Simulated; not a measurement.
## Single-point calculation, with input and output: Rb$_{2}$ZrF$_{6}$

The run: single-point calculation of Rb$_{2}$ZrF$_{6}$ (9 atoms in the cell). Method and program: DFT PBE, scalar-relativistic, plane waves, PAW, no spin polarisation.

The structure derives from an entry of the Crystallography Open Database. Figures and captions count atoms from 1; the log counts them from 0 in places.

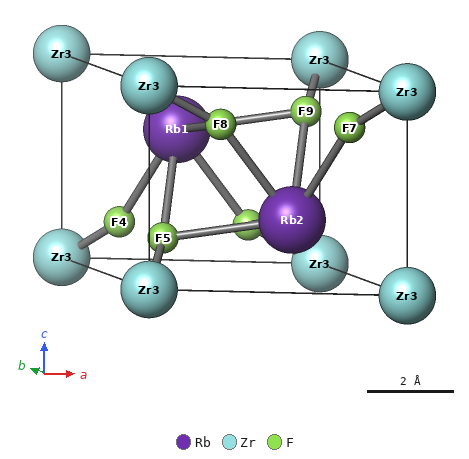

The input geometry (ball-and-stick view of the cell of the calculation, seen slightly off an axis; atoms are numbered from 1 in the order of the input). An atom can appear more than once, as a periodic image.

Results in brief:

```csv
quantity,value
outcome,converged
space group (tolerance 0.01 Å),P-3m1 (164)
electrons treated,72
free energy,−15582.4584 eV
Fermi energy,4.721 eV
gap on the k-point mesh,6.14 eV
largest force (length of the vector),0.621 eV/Å
hardware,"2 threads of Intel Xeon @ 2.50GHz (Skylake/Cascade Lake), 189 GiB of memory available, shared host"
wall time,15 s (CPU time 28 s)
peak memory,0.56 GiB
```

Input:
```yaml
crystal:
  lattice:
    - [6.16, 0.0, 0.0]
    - [-3.08, 5.3347164873, 0.0]
    - [0.0, 0.0, 4.82]
  atoms:
    - { symbol: Rb, position: [0.3333333333, 0.6666666667, 0.691] }
    - { symbol: Rb, position: [0.6666666667, 0.3333333333, 0.309] }
    - { symbol: Zr, position: [0.0, 0.0, 0.0] }
    - { symbol: F, position: [0.167, 0.833, 0.206] }
    - { symbol: F, position: [0.167, 0.334, 0.206] }
    - { symbol: F, position: [0.666, 0.833, 0.206] }
    - { symbol: F, position: [0.833, 0.167, 0.794] }
    - { symbol: F, position: [0.334, 0.167, 0.794] }
    - { symbol: F, position: [0.833, 0.666, 0.794] }
basis:
  ecutwfc: 420
  fft_grid_basis: typed
kpoints:
  mp_grid: { grid: [6, 6, 6] }
hamiltonian:
  xc: pbe
  pseudopotentials: { kind: paw }
scf:
  occupations: { method: gaussian, width: 0.05 }
  n_extra_bands: 9
output:
  forces: true
  stress: false
  eigenvalues: true
  bader: false
  write_density: false
  volumetric_format: npy
  band_densities:
    - { e_range: [-3.67, -3.06] }
    - { e_range: [3.06, 3.67] }
    - { e_range: [3.04, 3.83] }
    - { e_range: [-5.57, -3.04] }
    - { e_range: [-9.59, -9.17] }
    - { e_range: [-22.01, -21.74] }
  dos:
    e_range: [-30, 8]
    de: 0.02
    method: { smearing: { sigma: 0.03, scheme: gaussian } }
    projected: { site_lists: { F: [F], Rb: [Rb], Zr: [Zr] } }
checkpoint:
  read: start.run
  write: ck
  compress: false
  write_wavefunctions: false
  write_every: 100000
```

Run as:
```bash
dft run input.yaml --threads 2 --pin off --max-ram 4096MiB --backend cpu --events-out ev --progress --plain --runs-dir out
```

Log:
```
scf.n_extra_bands = 9 over 36 filled bands (N_el = 72.0): the run solves 45 bands
Engine: dft, x86_64-unknown-linux-gnu
Pseudopotentials: kind: paw
Pseudopotential: Rb, paw, valence charge 9, recommended cutoff 420 eV (normal), Rb.paw
Pseudopotential: Zr, paw, valence charge 12, recommended cutoff 420 eV (normal), Zr.paw
Pseudopotential: F, paw, valence charge 7, recommended cutoff 420 eV (normal), F.paw
Functional definition: PBE
  parameter kappa = 0.804
  parameter beta = 0.06672455060314922
  exchange = pbe_x(kappa = kappa, mu = beta*pi^2/3)
  correlation = pbe_c(beta = beta)
Crystal: 9 atoms, lattice volume = 158.394 Å³
Basis set: ecut = 420 eV, 3059 PW (Γ), exchange–correlation on 90×90×72 points (8 copies of the dense FFT grid, shifted against one another)
Bands: 45, of which v1, the nominal top of the filled ones, is band 36 counted from 1 (35 counted from 0)
Symmetry: 12 space group operations
Space group: P-3m1 (ITA 164), of the structure as read, at distance tolerance 5.4e-5 Å
k-points: 34 of 216
Non-local potential: Rb, projectors of the file, l = 0: 3, l = 1: 2, l = 2: 2
Non-local potential: Zr, projectors of the file, l = 0: 3, l = 1: 2, l = 2: 2, l = 3: 2
Non-local potential: F, projectors of the file, l = 0: 2, l = 1: 2, l = 2: 1
PAW form: soft (Blöchl's): semilocal exchange-correlation on the pseudo side does not see the compensation charge
PAW one-centre angular grid: Rb, 110 points (default); XC on 64 Gauss nodes
PAW one-centre angular grid: Zr, 590 points (default); XC on 64 Gauss nodes
PAW one-centre angular grid: F, 110 points (default); XC on 64 Gauss nodes
Initial density: read from a saved state, or passed on in memory by an earlier SCF of this step, an earlier step, the calling program or the single point that the run made first
Stability of the state it starts from, as read at its close in the unpolarized treatment: not read negative (Ritz values of 1 − χ₀K, real part plus size of imaginary part, from 0.97 to 1.2, by its mixing steps under the symmetry group of the SCF that read it)
Initial wavefunctions: pseudopotential atomic-orbital guess
Functional: x = pbe(κ = 0.804, μ = 0.2195149727645171), c = pbe(β = 0.06672455060314922)
iter 1 solved again at ethr=1.29e-8 eV; its pass at ethr=3.10e-3 eV (dr2=9.27e-6 eV) is discarded
SCF iter   1: F=—  HF=-15582.458435 eV  |F-HF|=—  |Δ(HF+E_count)|=         —  Δρ=1.94e-6  dr2=7.18e-9  ethr=1.29e-8  ⟨swp⟩=4.2  Hψ=12029  notcnv=0
preconditioner: auto → Resta (q_TF=auto, 2.392 Å⁻¹)  ε∞=3.0  [insulator: Δε(μ)=6.142 eV  Ē_g=17.313 eV  σ=0.050 eV  W_gap=1.00  n_scr=32 (ndim 8)  ℏωp=24.7 eV  f_vac=0.090  D(μ)=0.00/eV (n_scr^D=0)  ε∞_Penn≈3.0]
SCF iter   2: F=-15582.458435 eV  HF=-15582.458435 eV  |F-HF|=7.57e-9  |Δ(HF+E_count)|=   1.53e-7  Δρ=1.20e-6  dr2=3.36e-9  ethr=9.98e-12  ⟨swp⟩=7.6  Hψ=6278  notcnv=0
SCF 1 converged in 2 iterations: F = -15582.458435 eV  dr2 = 3.36e-9
  greatest PAW one-centre occupation: 0.995 electrons in one spin orbital (limit 2), on the Zr atom at site 2 (counted from 0), in its partial waves of l = 0
SCF converged after 2 iterations
Free energy (F): -15582.458435 eV
Harris-Foulkes:  -15582.458435 eV  (|F-HF|=7.57e-9)
Internal energy: -15582.458435 eV  (E = F + TS)
E sigma→0 (E₀):  -15582.458435 eV
Fermi energy:    4.721091 eV
--- Per-component energies (eV) ---
  E_band       = -552.187178
  E_kinetic    = 1959.334144
  E_local      = -5918.671067  (includes V_loc(G=0)·N_el)
  E_nonlocal   = 860.590421
  E_hartree    = 2088.368810
  E_xc         = -905.331867
  E_vxc        = -1082.882779  (∫ρ·V_xc dr)
  E_paw        = -9390.606713  (= ΣΔE_a)
  E_vpaw       = -547.307483  (= ΣTr[D̂ρ^β])
  E_aug_tail   = 0.012315  (compensation charges beyond the density's cutoff)
  E_ewald      = -4276.154479
  E_smearing   = -0.000000  (= −TS)
  E_closure    = 0.000000  (closes the sum)
  Σ components = -15582.458435   (vs F -15582.458435, Δ=0.00e0)
--- Forces (eV/Å), atoms counted from 1 ---
  atom   1  Rb     0.00000000     0.00000000     0.04697237
  atom   2  Rb    -0.00000000    -0.00000000    -0.04697237
  atom   3  Zr    -0.00000000     0.00000000     0.00000000
  atom   4  F     -0.42614304     0.24603380     0.37903219
  atom   5  F      0.00000000    -0.49206760     0.37903219
  atom   6  F      0.42614304     0.24603380     0.37903219
  atom   7  F      0.42614304    -0.24603380    -0.37903219
  atom   8  F     -0.42614304    -0.24603380    -0.37903219
  atom   9  F     -0.00000000     0.49206760    -0.37903219
  max |Σ_I F_I| component: 1.39e-16 eV/Å
--- Band table (eV; the first three rows and the last of 34) ---
  k-point 0: bands = ["-44.5320", "-23.0543", "-23.0543", "-22.9348", "-20.5266", "-20.4461", "-17.9800", "-17.8364", "-17.8364", "-17.2211", "-17.0714", "-17.0714", "-4.8379", "-4.8379", "-4.6729", "-4.5343", "-4.5343", "-4.4747", "-0.4888", "-0.4888", "-0.4323", "-0.1426", "-0.0339", "-0.0339", "0.4687", "0.5424", "0.5424", "0.8687", "1.0338", "1.0338", "1.3604", "1.3604", "1.4232", "1.4908", "1.4908", "1.6503", "7.7919", "8.3474", "8.3474", "9.2650", "12.1070", "12.1070", "12.5910", "12.5910", "12.6706"]
  k-point 1: bands = ["-44.5320", "-23.0537", "-23.0537", "-22.9371", "-20.5181", "-20.4468", "-17.9814", "-17.8416", "-17.8416", "-17.2303", "-17.0663", "-17.0663", "-4.8300", "-4.8300", "-4.6550", "-4.5616", "-4.5616", "-4.4949", "-0.4911", "-0.4911", "-0.4234", "-0.0961", "-0.0801", "-0.0801", "0.5422", "0.5736", "0.5736", "0.8875", "1.0836", "1.0836", "1.2698", "1.3476", "1.3476", "1.5178", "1.5178", "1.6280", "7.8879", "8.3655", "8.3655", "9.5273", "11.9703", "11.9703", "12.2903", "12.2903", "12.5821"]
  k-point 2: bands = ["-44.5319", "-23.0525", "-23.0525", "-22.9416", "-20.4991", "-20.4500", "-17.9843", "-17.8517", "-17.8517", "-17.2487", "-17.0561", "-17.0561", "-4.8066", "-4.8066", "-4.6235", "-4.6235", "-4.6179", "-4.5357", "-0.4950", "-0.4950", "-0.4140", "-0.1596", "-0.1596", "0.1051", "0.5891", "0.6248", "0.6248", "0.9299", "0.9746", "1.1831", "1.1831", "1.3564", "1.3564", "1.5366", "1.5366", "1.5805", "8.0881", "8.4023", "8.4023", "10.1933", "11.6496", "11.6496", "12.1307", "12.1307", "12.1348"]
  k-point 33: bands = ["-44.5319", "-23.0544", "-23.0544", "-22.9414", "-20.4674", "-20.4674", "-17.9206", "-17.8871", "-17.8871", "-17.2012", "-17.0892", "-17.0892", "-4.7586", "-4.7320", "-4.7320", "-4.5353", "-4.5145", "-4.5145", "-0.6939", "-0.6939", "-0.1956", "-0.1956", "-0.1914", "0.4790", "0.4909", "0.4909", "0.6944", "0.7653", "0.9817", "0.9817", "1.1387", "1.3601", "1.3601", "1.3826", "1.5276", "1.5276", "8.2931", "8.4834", "8.4834", "11.4017", "11.4017", "11.6728", "12.5737", "12.6491", "12.6491"]
--- Band densities, each state counted as filled ---
  window                                       electrons  max residual (eV)  cut levels
  e_range: [-3.67, -3.06]                      13.953704             2.3e-6           0
  e_range: [3.06, 3.67]                         2.277778             1.4e-4           0
  e_range: [3.04, 3.83]                         6.000000             1.5e-4           0
  e_range: [-5.57, -3.04]                      36.000000             2.4e-6           0
  e_range: [-9.59, -9.17]                      12.000000             1.5e-6           0
  e_range: [-22.01, -21.74]                     6.000000             6.3e-7           0
```

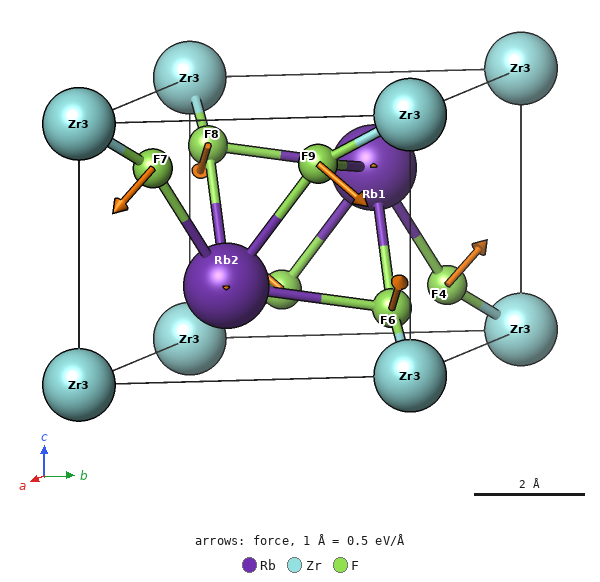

Forces on the atoms as orange arrows (ball-and-stick view of the cell of the calculation, seen slightly off an axis; atoms are numbered from 1 in the order of the input). The largest act on all 6 F atoms (0.62 eV/Å). The geometry is not a stationary point of this energy.

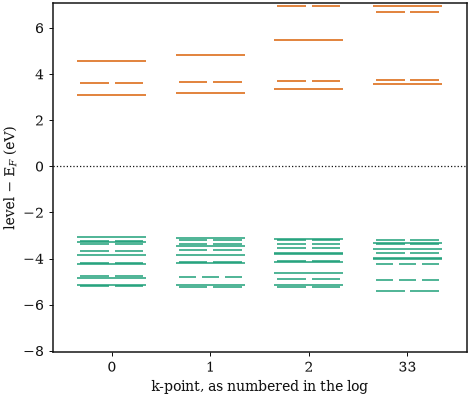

Kohn–Sham levels near the Fermi level (dotted) at the few k-points that the log prints; levels within 0.02 eV of each other stand side by side. Among these points the highest filled and lowest empty levels are 6.14 eV apart, which is the gap on the mesh.
